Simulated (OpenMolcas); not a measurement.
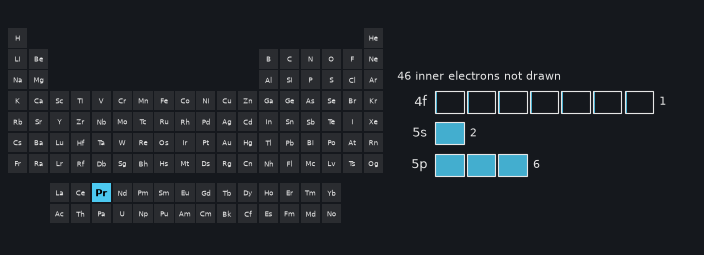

Figure 1. Left, the place of praseodymium in the periodic table; right, the outer shells of the leading configuration of the lowest level: a box for each of the 2l + 1 orbitals, shaded by the share of the shell that is filled, with the electron count at the right.

Multiconfigurational calculation, with input and output: Pr⁴⁺

Pr⁴⁺, among 8 point charges of −0.5 e at 2.58 Å, hexagonal bipyramid (D6h), axial distortion 1.17, whose field is part of the energies. Computed at this level: state-averaged CASSCF, active space 1 electron in the shell 4f, basis ANO-RCC-VDZP, DKH2 scalar Hamiltonian, spin-orbit coupling by RASSI with atomic mean-field integrals (OpenMolcas).

## The input
```
&GATEWAY
Coord
1

Pr 0.0 0.0 0.0
Basis=ANO-RCC-VDZP
Group=XYZ
NoMove
AngMom=0.0 0.0 0.0
AMFI
XField
4 Angstrom 0
2.580000 0.000000 0.000000 -0.500000
1.290000 2.234346 0.000000 -0.500000
1.290000 -2.234346 0.000000 -0.500000
0.000000 0.000000 3.018600 -0.500000
&SEWARD
&RASSCF
FileOrb=start.orb
Symmetry=2
Spin=2
nActEl=1 0 0
Inactive=15 12
Ras2=0 7
CIRoot=7 7 1
SDav=7
CIMx=300
Iter=120 100
PrWF=0.3
OrbListing=Nothing
MaxOrb=0
>>> COPY $Project.JobIph JOB001
&RASSI
NrOfJobIphs=1 7
1 2 3 4 5 6 7
IphNames
JOB001
EJob
SpinOrbit
DIPRint=1.0
SOCoupling=1000.0
Subsets=2
Property=9
'ANGMOM' 1 'ANGMOM' 2 'ANGMOM' 3 'MLTPL  1' 1 'MLTPL  1' 2 'MLTPL  1' 3
'AMFI' 1 'AMFI' 2 'AMFI' 3
SOProperty=3
'ANGMOM' 1 'ANGMOM' 2 'ANGMOM' 3
```

The file start.orb holds starting orbitals from an earlier step. A driver script formed the levels outside the program, from RASSI's spin-orbit matrix and the active-space energies, averaged over the components of each term or state.

Hardware: 1 thread of Arm Neoverse V1, 24 GiB of memory available, shared host.

Command:
```bash
OMP_NUM_THREADS=1 MOLCAS_MEM=2252 MOLCAS_PROJECT=a pymolcas a.inp > a.log  # once for each step of the input, in one work folder
```

## Log (extracts)
```
--- SEWARD ---
Basis set label: PR.ANO-RCC...7S6P4D2F1G.

      Electronic valence basis set:
      ------------------
      Associated Effective Charge  59.000000 au
      Associated Actual Charge     59.000000 au
      Nuclear Model: Point charge

      Shell  nPrim  nBasis  Cartesian Spherical Contaminant
         s      25       7        X
         p      22       6        X
         d      15       4                 X
         f      11       2                 X
         g       4       1                 X
                  Relativistic Douglas-Kroll-Hess integrals:
                    - DKH order of Hamiltonian: 2
                    - DKH order of Properties : 0
                  Atomic mean-field integrals
--- RASSCF ---
Wave function specifications:
      -----------------------------

      Number of closed shell electrons          54
      Number of electrons in active shells       1
      Max number of holes in RAS1 space          0
      Max nr of electrons in RAS3 space          0
      Number of inactive orbitals               27
      Number of active orbitals                  7
      Number of secondary orbitals              34
      Spin quantum number                      0.5
      State symmetry                             2
Orbital specifications:
      -----------------------

      Symmetry species                           1   2
                                                ag  au
      Frozen orbitals                            0   0
      Inactive orbitals                         15  12
      Active orbitals                            0   7
      RAS1 orbitals                              0   0
      RAS2 orbitals                              0   7
      RAS3 orbitals                              0   0
      Secondary orbitals                        21  13
      Deleted orbitals                           0   0
      Number of basis functions                 36  32
      Number of CSFs                             7
      Number of root(s) required                 7
      Iter CI   SX   CI       RASSCF       Energy    max ROT     max BLB   max BLB  Level Ln srch  Step   QN
          iter iter root      energy       change     param      element    value   shift minimum  type update
 Nr of preliminary CI iterations:   1
      Total energies have been shifted. Add                -9000.00 au
        1   1    7    0  -229.96002181    0.00E+00  -1.78E-01*  10  23 2 -4.55E-01*  0.00   0.00    SX    NO
        2   1    6    0  -230.25510304   -2.95E-01*  6.94E-02   10  23 1  8.92E-02*  0.08   0.00    SX    NO
        3   1    5    0  -230.26470033   -9.60E-03* -3.02E-02   10  23 2 -1.70E-02*  0.02   0.00    SX    NO
        4   1    5    0  -230.26564182   -9.41E-04* -1.32E-02   13  26 1  7.76E-03*  0.05   0.00    SX    NO
        5   1    5    0  -230.26579667   -1.55E-04*  6.00E-03   12  25 1 -2.92E-03*  0.03   0.69    QN   YES
        6   1    5    0  -230.26583388   -3.72E-05*  3.44E-03   17  20 2 -3.22E-04*  0.04   0.96    QN   YES
        7   1    4    0  -230.26583409   -2.04E-07*  1.64E-03   10  23 1  3.30E-04*  0.04   0.52    LS   YES
        8   1    4    0  -230.26583530   -1.21E-06*  9.59E-05   10  17 2 -9.54E-05   0.04   1.01    QN   YES
        9   1    4    0  -230.26583533   -3.20E-08* -2.79E-05   10  17 2 -4.48E-05   0.04   1.15    QN   YES
       10   1    4    0  -230.26583533   -2.98E-09   4.70E-05   10  17 2 -1.40E-05   0.04   1.33    QN   YES
      Convergence after 10 iterations
       11   1    4    0  -230.26583533   -3.29E-10   4.70E-05   16  22 2  4.80E-06   0.04   1.33    QN   YES
      Natural orbitals and occupation numbers for root  1
      sym 2:  -0.000000   0.000000  -0.000000   1.000000   0.000000   0.000000   0.000000
      Natural orbitals and occupation numbers for root  2
      sym 2:   0.000000  -0.000000   1.000000  -0.000000  -0.000000  -0.000000   0.000000
      Natural orbitals and occupation numbers for root  3
      sym 2:   0.000000   0.000000   0.000000  -0.000000   1.000000   0.000000  -0.000000
::    RASSCF root number  1 Total energy:  -9230.26670057
::    RASSCF root number  2 Total energy:  -9230.26657742
::    RASSCF root number  3 Total energy:  -9230.26657742
::    RASSCF root number  4 Total energy:  -9230.26610020
::    RASSCF root number  5 Total energy:  -9230.26610020
::    RASSCF root number  6 Total energy:  -9230.26446899
::    RASSCF root number  7 Total energy:  -9230.26432252
--- RASSI ---
SPIN-FREE ENERGIES:
  (Shifted by EMIN (a.u.) =      -9230.2667005732)

 SF State       Relative EMIN(au)   Rel lowest level(eV)    D:o, cm**(-1)      L_eff

     1             0.0000000000        0.0000000000              0.0000         3.0
     2             0.0001231573        0.0033512814             27.0299         3.0
     3             0.0001231573        0.0033512814             27.0299         3.0
     4             0.0006003720        0.0163369537            131.7664         3.0
     5             0.0006003720        0.0163369537            131.7664         3.0
     6             0.0022315845        0.0607245076            489.7762         3.0
     7             0.0023780555        0.0647101876            521.9229         3.0
     Dipole printing threshold changed to   1.00000000E+00
Eigenvalues of complex Hamiltonian:
   -----------------------------------
  (Shifted by EMIN (a.u.) =      -9230.2667005732)

 SO State       Relative EMIN(au)   Rel lowest level(eV)    D:o, cm**(-1)     J-value

     1            -0.0081137382        0.0000000000              0.0000         2.5
     2            -0.0081137382        0.0000000000              0.0000         2.5
     3            -0.0077233397        0.0106232840             85.6826         2.1
     4            -0.0077233397        0.0106232840             85.6826         2.1
     5            -0.0061630505        0.0530809174            428.1265         1.2
     6            -0.0061630505        0.0530809174            428.1265         1.2
     7             0.0061899929        0.3892243515           3139.3061         3.5
     8             0.0061899929        0.3892243515           3139.3061         3.5
     9             0.0064010108        0.3949664423           3185.6192         3.2
    10             0.0064010108        0.3949664423           3185.6192         3.2
    11             0.0070108033        0.4115597420           3319.4532         2.6
    12             0.0070108033        0.4115597420           3319.4532         2.6
    13             0.0084550200        0.4508588779           3636.4221         1.4
    14             0.0084550200        0.4508588779           3636.4221         1.4
Weights of the five most important spin-orbit-free states for each spin-orbit state.

 SO State  Total energy (au)           Spin-free states, spin, and weights
 -------------------------------------------------------------------------------------------------------
    1        -0.008114       1 0.5  0.4328    2 0.5  0.2836    3 0.5  0.2836    4 0.5  0.0000    5 0.5  0.0000
    2        -0.008114       1 0.5  0.4328    2 0.5  0.2836    3 0.5  0.2836    4 0.5  0.0000    5 0.5  0.0000
    3        -0.007723       4 0.5  0.3502    5 0.5  0.3502    3 0.5  0.1498    2 0.5  0.1498    1 0.5  0.0000
    4        -0.007723       4 0.5  0.3502    5 0.5  0.3502    3 0.5  0.1498    2 0.5  0.1498    1 0.5  0.0000
    5        -0.006163       6 0.5  0.4162    7 0.5  0.4079    5 0.5  0.0880    4 0.5  0.0880    1 0.5  0.0000
    6        -0.006163       6 0.5  0.4162    7 0.5  0.4079    5 0.5  0.0880    4 0.5  0.0880    1 0.5  0.0000
    7         0.006190       1 0.5  0.5672    2 0.5  0.2164    3 0.5  0.2164    5 0.5  0.0000    6 0.5  0.0000
    8         0.006190       1 0.5  0.5672    2 0.5  0.2164    3 0.5  0.2164    5 0.5  0.0000    6 0.5  0.0000
    9         0.006401       3 0.5  0.3502    2 0.5  0.3502    4 0.5  0.1498    5 0.5  0.1498    1 0.5  0.0000
   10         0.006401       3 0.5  0.3502    2 0.5  0.3502    4 0.5  0.1498    5 0.5  0.1498    1 0.5  0.0000
   11         0.007011       5 0.5  0.4119    4 0.5  0.4119    6 0.5  0.0970    7 0.5  0.0792    3 0.5  0.0000
   12         0.007011       5 0.5  0.4119    4 0.5  0.4119    6 0.5  0.0970    7 0.5  0.0792    3 0.5  0.0000
```

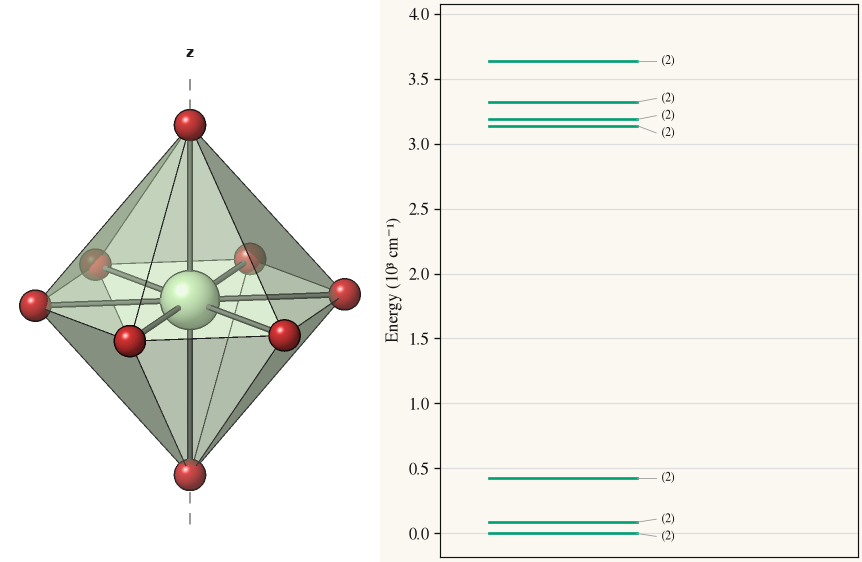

Figure 2. Pr⁴⁺ (4f) among 8 point charges of −0.5 e at 2.58 Å, arranged as: hexagonal bipyramid (D6h), axial distortion 1.17, with its levels. Labels give the representation in O, Td, D4 or D3 as the site allows (double group for half-integer spin) where it could be assigned and, in brackets, the degeneracy; spin-free states, where drawn, share the zero of the spin-orbit levels. The ground level is a Kramers doublet, 100 % from states of spin multiplicity 2, effective J = 2.50, with |mJ| = 1/2 the largest share (100 %). Its principal g values are 0.87, 2.57 and 2.57, easy-plane. The next level lies at 86 cm⁻¹. The lowest J multiplet spreads over 428 cm⁻¹.

## Summary

```tsv
quantity	value
outcome	converged
energy of the lowest spin-free term	−9230.26670 hartree
energy of the lowest spin-orbit level	−9230.27481 hartree
largest spread among components of a term	0.0 cm⁻¹
wall time	2.2 s
```

## Notes

Caveats: point charges have no covalency.
